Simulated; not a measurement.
## CaSi3Ir: which magnetic order is lowest

A self-consistent run ends on one state, which hangs on the start. Several orders of CaSi3Ir are therefore started and their energies compared.

Program: an electronic-structure code. Level of theory: PBE; plane-wave spin-polarised DFT, collinear, default PAW files, self-consistent single point. Results are calculated unless marked as measured.

## Step 1: The starting structure

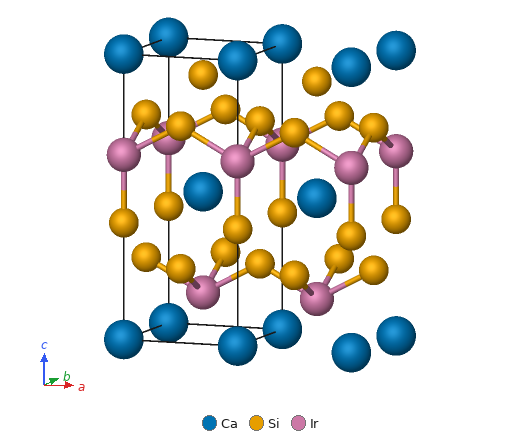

The cell as given, slightly off an axis (calcium blue, silicon orange, iridium pink). 2×1×1 cells are drawn. This picture shows the conventional cell, with its axes. Some periodic images of atoms are drawn too.

## Step 2: Run 1 (ferro +)

The density is converged from the given moments; the state reached depends on that start.

All moments start parallel, the simplest order.

File input.yaml:

```yaml
crystal:
  lattice:
    - [-2.0945033, 2.0945033, 4.94328244]
    - [2.0945033, -2.0945033, 4.94328244]
    - [2.0945033, 2.0945033, -4.94328244]
  atoms:
    - { symbol: Ca, position: [0.99997465, 0.99997465, 0.0] }
    - { symbol: Si, position: [0.40895194, 0.40895194, 0.0] }
    - { symbol: Si, position: [0.25904259, 0.75904259, 0.5] }
    - { symbol: Si, position: [0.75904259, 0.25904259, 0.5] }
    - { symbol: Ir, position: [0.64711824, 0.64711824, 0.0], spin: 1.0 }
magnetization:
  spin_polarized: true
kpoints:
  mp_grid: { grid: [12, 12, 12] }
hamiltonian:
  xc: pbe
scf:
  occupations: { method: fermi_dirac, width: 0.1 }
  lower_state_search: "off"
checkpoint:
  write: ground.run
  compress: false
  write_wavefunctions: false
  write_every: 100000
```

Launch:

```sh
$ dft run input.yaml --threads 4 --pin off --max-ram 8192MiB --backend cpu --events-out ev --progress --plain --runs-dir out
```

Numbers of over 12 decimals in the logs are rounded to 6 here.

Log:

```text
Engine: dft, aarch64-unknown-linux-gnu
Pseudopotentials: kind: paw
Pseudopotential: Ca, paw, valence charge 10, recommended cutoff 420 eV (normal), Ca.paw
Pseudopotential: Si, paw, valence charge 4, recommended cutoff 420 eV (normal), Si.paw
Pseudopotential: Ir, paw, valence charge 17, recommended cutoff 420 eV (normal), Ir.paw
Functional definition: PBE
  parameter kappa = 0.804
  parameter beta = 0.066725
  exchange = pbe_x(kappa = kappa, mu = beta*pi^2/3)
  correlation = pbe_c(beta = beta)
Crystal: 5 atoms, lattice volume = 86.744 Å³
Basis set: ecut = 420 eV, 1661 PW (Γ)
Bands: 25, of which v1, the nominal top of the filled ones, is band 20 counted from 1 (19 counted from 0)
Symmetry: 8 space group operations
Space group: I4mm (ITA 107), of the structure as read, at distance tolerance 4.4e-5 Å
Magnetic group: BNS 107.227 (UNI 887), of the structure as read, at distance tolerance 4.4e-5 Å
k-points: 163 of 1728 (time reversal used)
Non-local potential: Ca, projectors of the file, l = 0: 3, l = 1: 2, l = 2: 2
Non-local potential: Si, projectors of the file, l = 0: 2, l = 1: 2, l = 2: 2
Non-local potential: Ir, projectors of the file, l = 0: 3, l = 1: 2, l = 2: 2, l = 3: 1
PAW form: soft (Blöchl's): semilocal exchange-correlation on the pseudo side does not see the compensation charge
PAW one-centre angular grid: Ca, 110 points (default); XC on 64 Gauss nodes
PAW one-centre angular grid: Si, 110 points (default); XC on 64 Gauss nodes
PAW one-centre angular grid: Ir, 590 points (default); XC on 64 Gauss nodes
Initial density: superposition of atomic densities (chi_scale 0.1, normalization cell, long waves kept (reshape's long-wave potential 0.00 eV rms))
Starting moments: Σ|m| = 1 μB on 1 of 5 sites
Initial wavefunctions: pseudopotential atomic-orbital guess
Functional: x = pbe(κ = 0.804, μ = 0.219515), c = pbe(β = 0.066725)
SCF iter   1: F=—  HF=-15664.771765 eV  |F-HF|=—  |Δ(HF+E_count)|=         —  Δρ=6.04e-2 (↑6.04e-2 ↓2.95e-2)  dr2=1.20e1  dr2_m=3.23e-1  M=0.181 μB ∫|m|=0.291 μB  β_m=0.30  ethr=3.10e-3  ⟨swp⟩=7.6  Hψ=44880  notcnv=0
preconditioner: auto → Kerker (q_TF=auto, 2.388 Å⁻¹)  [metal: Δε(μ)=0.007 eV  Ē_g=6.437 eV  σ=0.100 eV  W_gap=0.02  n_scr=14 (ndim 8)  ℏωp=19.1 eV  f_vac=0.000  D(μ)=2.03/eV (n_scr^D=10)]
spin=Collinear: Kerker preconditioning applied to the charge; magnetization (m = ρ↑ − ρ↓) channel mixes plain (no charge-response kernel on spin).
SCF iter   2: F=—  HF=-15663.134165 eV  |F-HF|=—  |Δ(HF+E_count)|=    1.64e0  Δρ=2.96e-2 (↑2.96e-2 ↓1.61e-2)  dr2=1.93e0  dr2_m=1.93e-1  M=0.106 μB ∫|m|=0.194 μB  β_m=0.30  ethr=3.10e-3  ⟨swp⟩=3.6  Hψ=19639  notcnv=0
SCF iter   3: F=—  HF=-15662.836775 eV  |F-HF|=—  |Δ(HF+E_count)|=   2.97e-1  Δρ=1.53e-2 (↑1.42e-2 ↓1.53e-2)  dr2=4.48e-1  dr2_m=1.11e-1  M=0.071 μB ∫|m|=0.139 μB  β_m=0.30  ethr=3.10e-3  ⟨swp⟩=3.1  Hψ=13570  notcnv=0
SCF iter   4: F=—  HF=-15662.747821 eV  |F-HF|=—  |Δ(HF+E_count)|=   8.90e-2  Δρ=1.06e-2 (↑7.68e-3 ↓1.06e-2)  dr2=3.17e-2  dr2_m=6.12e-2  M=0.053 μB ∫|m|=0.108 μB  β_m=0.30  ethr=1.15e-3  ⟨swp⟩=3.3  Hψ=18970  notcnv=0  defer=4
SCF iter   5: F=—  HF=-15662.750372 eV  |F-HF|=—  |Δ(HF+E_count)|=   2.55e-3  Δρ=6.84e-3 (↑6.84e-3 ↓6.64e-3)  dr2=8.34e-3  dr2_m=3.40e-2  M=0.040 μB ∫|m|=0.087 μB  β_m=0.30  ethr=8.12e-5  ⟨swp⟩=2.5  Hψ=13158  notcnv=0  defer=3
SCF iter   6: F=—  HF=-15662.754448 eV  |F-HF|=—  |Δ(HF+E_count)|=   4.08e-3  Δρ=5.15e-3 (↑5.15e-3 ↓4.69e-3)  dr2=1.30e-3  dr2_m=1.91e-2  M=0.030 μB ∫|m|=0.068 μB  β_m=0.30  ethr=2.14e-5  ⟨swp⟩=2.0  Hψ=14756  notcnv=0  defer=3
SCF iter   7: F=—  HF=-15662.757033 eV  |F-HF|=—  |Δ(HF+E_count)|=   2.58e-3  Δρ=3.73e-3 (↑3.65e-3 ↓3.73e-3)  dr2=3.31e-4  dr2_m=1.08e-2  M=0.022 μB ∫|m|=0.054 μB  β_m=0.30  ethr=3.34e-6  ⟨swp⟩=2.0  Hψ=12695  notcnv=0  defer=3
Mixer restart at iter 7: flushing history
spin-set hold released at iteration 7 (site moments contracting): the magnetisation degrees of freedom join the quasi-Newton model from the next iteration; the mixer history was flushed
SCF iter   8: F=—  HF=-15662.758675 eV  |F-HF|=—  |Δ(HF+E_count)|=   1.64e-3  Δρ=2.80e-3 (↑2.76e-3 ↓2.80e-3)  dr2=2.17e-4  dr2_m=6.08e-3  M=0.016 μB ∫|m|=0.043 μB  β_m=0.65  ethr=8.49e-7  ⟨swp⟩=2.0  Hψ=10494  notcnv=0  defer=3
SCF iter   9: F=—  HF=-15662.760995 eV  |F-HF|=—  |Δ(HF+E_count)|=   2.32e-3  Δρ=1.36e-4 (↑1.18e-4 ↓1.36e-4)  dr2=1.87e-5  dr2_m=1.08e-5  M=-0.000 μB ∫|m|=0.005 μB  β_m=0.82  ethr=5.57e-7  ⟨swp⟩=3.1  Hψ=16699  notcnv=0  defer=3
SCF iter  10: F=—  HF=-15662.761016 eV  |F-HF|=—  |Δ(HF+E_count)|=   2.10e-5  Δρ=5.71e-5 (↑5.71e-5 ↓3.91e-5)  dr2=7.41e-6  dr2_m=1.13e-6  M=-0.000 μB ∫|m|=0.002 μB  β_m=0.91  ethr=4.81e-8  ⟨swp⟩=2.1  Hψ=12224  notcnv=0  defer=3
SCF iter  11: F=—  HF=-15662.761019 eV  |F-HF|=—  |Δ(HF+E_count)|=   2.08e-6  Δρ=2.91e-5 (↑2.27e-5 ↓2.91e-5)  dr2=4.23e-6  dr2_m=2.88e-8  M=-0.000 μB ∫|m|=0.000 μB  β_m=0.81  ethr=1.90e-8  ⟨swp⟩=2.5  Hψ=13392  notcnv=0  defer=3
SCF iter  12: F=—  HF=-15662.761018 eV  |F-HF|=—  |Δ(HF+E_count)|=   5.30e-7  Δρ=7.68e-6 (↑6.07e-6 ↓7.68e-6)  dr2=2.16e-7  dr2_m=1.84e-8  M=-0.000 μB ∫|m|=0.000 μB  β_m=0.91  ethr=1.09e-8  ⟨swp⟩=2.2  Hψ=11704  notcnv=0  defer=3
iter 13 did not close the SCF: its close was put off for a magnetic moment that had not settled (scf_convergence_deferred on its scf_iter line)
SCF iter  13: F=-15662.761018 eV  HF=-15662.761018 eV  |F-HF|=2.36e-10  |Δ(HF+E_count)|=  7.89e-10  Δρ=1.68e-6 (↑1.68e-6 ↓1.65e-6)  dr2=5.63e-9  dr2_m=1.62e-9  M=0.000 μB ∫|m|=0.000 μB  β_m=0.93  ethr=2.56e-10  ⟨swp⟩=2.0  Hψ=15178  notcnv=0
iter 14 did not close the SCF: its close was put off for a magnetic moment that had not settled (scf_convergence_deferred on its scf_iter line)
SCF iter  14: F=-15662.761018 eV  HF=-15662.761018 eV  |F-HF|=1.29e-10  |Δ(HF+E_count)|=   2.79e-9  Δρ=3.49e-7 (↑3.49e-7 ↓2.73e-7)  dr2=1.01e-10  dr2_m=5.61e-11  M=0.000 μB ∫|m|=0.000 μB  β_m=0.97  ethr=1.44e-11  ⟨swp⟩=1.0  Hψ=22906  notcnv=0
SCF iter  15: F=-15662.761018 eV  HF=-15662.761018 eV  |F-HF|=7.28e-12  |Δ(HF+E_count)|=  1.78e-10  Δρ=6.30e-8 (↑6.30e-8 ↓5.18e-8)  dr2=1.33e-11  dr2_m=6.13e-13  M=0.000 μB ∫|m|=0.000 μB  ethr=1.00e-12  ⟨swp⟩=1.0  Hψ=21358  notcnv=0
WARN: the starting moments were not kept: the SCF closed with an absolute magnetisation of 1.4e-6 μB, where they sum to 1 μB in size (1 site). That is at most 0.1 of that sum. Measured as dr2_m measures the in/out step, that magnetisation stands 1.0e-13 eV from none, at or under the dr2_threshold of 1.0e-7 eV: it is no larger than a step whose dr2_m would equal this threshold. The system may hold no moment; this SCF  [...]
SCF 1 converged in 15 iterations: F = -15662.761018 eV  dr2 = 1.33e-11
  greatest PAW one-centre occupation: 1.000 electrons in one spin orbital (limit 2), on the Ir atom at site 4 (counted from 0), in its partial waves of l = 0
SCF converged after 15 iterations
Magnetization: 0.0000 μB (19.5000 up, 19.5000 down)
Absolute magnetization: 0.0000 μB (∫|ρ↑−ρ↓|, with the PAW one-centre terms)
Spin contamination: 0.0000 ħ² per cell (⟨S²⟩ above its minimum at these occupations)
Per-site moments (μB) at R_I (Å): [(7.278107612823146e-8, 1.277000), (1.9098205552666227e-7, 0.971292), (-9.945854601926873e-8, 0.977145), (-9.945854590976087e-8, 0.977145), (8.416867081705081e-8, 0.971292)]
Free energy (F): -15662.761018 eV
Harris-Foulkes:  -15662.761018 eV  (|F-HF|=7.28e-12)
Internal energy: -15662.701434 eV  (E = F + TS)
E sigma→0 (E₀):  -15662.731226 eV
Entropy (-TS):   -0.059584 eV (-11.917 meV/atom)
Fermi energy:    11.578556 eV
--- Per-component energies (eV) ---
  E_band       = -338.659634
  E_kinetic    = 1028.847335
  E_local      = -2936.490721  (includes V_loc(G=0)·N_el)
  E_nonlocal   = 212.404654
  E_hartree    = 1138.746058
  E_xc         = -574.934138
  E_vxc        = -617.123271  (∫ρ·V_xc dr)
  E_paw        = -11619.682727  (= ΣΔE_a)
  E_vpaw       = -303.789975  (= ΣTr[D̂ρ^β])
  E_aug_tail   = 0.000078  (compensation charges beyond the density's cutoff)
  E_ewald      = -2911.591972
  E_smearing   = -0.059584  (= −TS)
  E_closure    = -0.000000  (closes the sum)
  Σ components = -15662.761018   (vs F -15662.761018, Δ=0.00e0)
```

Run time: 27 s. Hardware: 4 threads of Arm Neoverse V2, shared host; peak memory 0.76 GiB.

The site moment vanishes on all atoms.

The run ends non-magnetic by the rule used here (no moment over 0.15 μB; the largest is 0.000).

## Step 3: Run 2 (antiferro q=(0,0,1/2) +−)

Wavevectors q are in fractions of the reciprocal vectors of the first cell as typed.

Opposed moments come next; the k mesh has the same density, so that energies compare.

This order needs a doubled cell of 10 atoms.

input.yaml, the sections that differ from step 2:

```yaml
crystal:
  lattice:
    - [-2.0945033, 2.0945033, 4.94328244]
    - [2.0945033, -2.0945033, 4.94328244]
    - [4.1890066, 4.1890066, -9.88656488]
  atoms:
    - { symbol: Ca, position: [0.99997465, 0.99997465, 0.0] }
    - { symbol: Ca, position: [0.99997465, 0.99997465, 0.5] }
    - { symbol: Si, position: [0.40895194, 0.40895194, 0.0] }
    - { symbol: Si, position: [0.40895194, 0.40895194, 0.5] }
    - { symbol: Si, position: [0.25904259, 0.75904259, 0.25] }
    - { symbol: Si, position: [0.25904259, 0.75904259, 0.75] }
    - { symbol: Si, position: [0.75904259, 0.25904259, 0.25] }
    - { symbol: Si, position: [0.75904259, 0.25904259, 0.75] }
    - { symbol: Ir, position: [0.64711824, 0.64711824, 0.0], spin: 1.0 }
    - { symbol: Ir, position: [0.64711824, 0.64711824, 0.5], spin: -1.0 }
kpoints:
  mp_grid: { grid: [12, 12, 6] }
# magnetization, hamiltonian, scf, checkpoint: as in step 2
```

Log:

```text
[...]
Crystal: 10 atoms, lattice volume = 173.487 Å³
Basis set: ecut = 420 eV, 3387 PW (Γ)
Bands: 50, of which v1, the nominal top of the filled ones, is band 39 counted from 1 (38 counted from 0)
Symmetry: 4 space group operations
[...]
k-points: 154 of 864 (time reversal used)
[...]
Starting moments: Σ|m| = 2 μB on 2 of 10 sites
Starting magnetic order: antiferromagnet; a translation exchanges its spin sublattices: spin-degenerate at every k-point
[...]
SCF iter   1: F=—  HF=-31329.541362 eV  |F-HF|=—  |Δ(HF+E_count)|=         —  Δρ=4.76e-2 (↑4.76e-2 ↓4.76e-2)  dr2=2.42e1  dr2_m=6.51e-1  M=0.000 μB ∫|m|=0.556 μB  β_m=0.30  ethr=3.10e-3  ⟨swp⟩=9.4  Hψ=37774  notcnv=0  defer=5
[...]
SCF iter  15: F=-31325.522036 eV  HF=-31325.522036 eV  |F-HF|=1.82e-11  |Δ(HF+E_count)|=  5.86e-10  Δρ=5.75e-8 (↑5.75e-8 ↓5.75e-8)  dr2=2.23e-11  dr2_m=1.92e-12  M=0.000 μB ∫|m|=0.000 μB  ethr=1.00e-12  ⟨swp⟩=1.0  Hψ=19338  notcnv=0
[...]
SCF 1 converged in 15 iterations: F = -31325.522036 eV  dr2 = 2.23e-11
[...]
SCF converged after 15 iterations
Magnetization: 0.0000 μB (39.0000 up, 39.0000 down)
Absolute magnetization: 0.0000 μB (∫|ρ↑−ρ↓|, with the PAW one-centre terms)
[...]
Per-site moments (μB) at R_I (Å): [(1.1630741957264066e-7, 1.277000), (-1.163074195726407e-7, 1.277000), (-3.692108195821318e-8, 0.971292), (3.692108195821318e-8, 0.971292), (-4.721350955462766e-18, 0.977145), (4.721362211685891e-18, 0.977145), (-1.4616448589437103e-18, 0.977145), (1.4616538825319119e-18, 0.977145), (-1.877792562680344e-7, 0.971292), (1.877792562680344e-7, 0.971292)]
Free energy (F): -31325.522036 eV
[...]
Internal energy: -31325.402867 eV  (E = F + TS)
E sigma→0 (E₀):  -31325.462452 eV
Entropy (-TS):   -0.119169 eV (-11.917 meV/atom)
Fermi energy:    11.578556 eV
[...]
```

The job ended after 41 s (4 threads; peak memory 1.6 GiB; 2.7 min of CPU time).

The site moment vanishes on all atoms.

The run ends non-magnetic by the rule used here (no moment over 0.15 μB; the largest is 0.000).

## Step 4: Outcome

| Quantity | Value |
| --- | --- |
| lowest state found | non-magnetic |
| starts that kept a moment | 0 of 2 |

In words: None of the 2 starts keeps a moment, so these runs find no magnetism at this level; orders in larger cells may still exist. The runs' energies spread over under 0.001 meV an atom.

To bear in mind: Only free energies at a smearing of 0.1 eV are compared; with states at the Fermi level the differences shift at zero width. Only 1 distinct end states were reached, which is no proof of the ground state: further patterns and wavevectors are not in the ranking. The cell is a computed entry of a database, at its computed volume; whether it is the phase that this substance takes at low temperature was not checked, so the results belong to this structure alone. The program's own search for lower states was off in the run that this rests on.

[Logs and program files are shortened in this print: banners, set-up blocks, solver, clock and traceback lines can be left out without a mark of their own.]

[Logs are printed without paths, hosts, clocks, repeated set-up lines and the standing remarks that a program may print on its own settings, such as how far it seeks lower states.]

[Hosts, paths, dates, database ids (printed as entryN), source tags and the programs' standing remarks are cut or masked in the printed files.]

[Where a cell is said to come from a database of computed structures, the database is the Materials Project.]
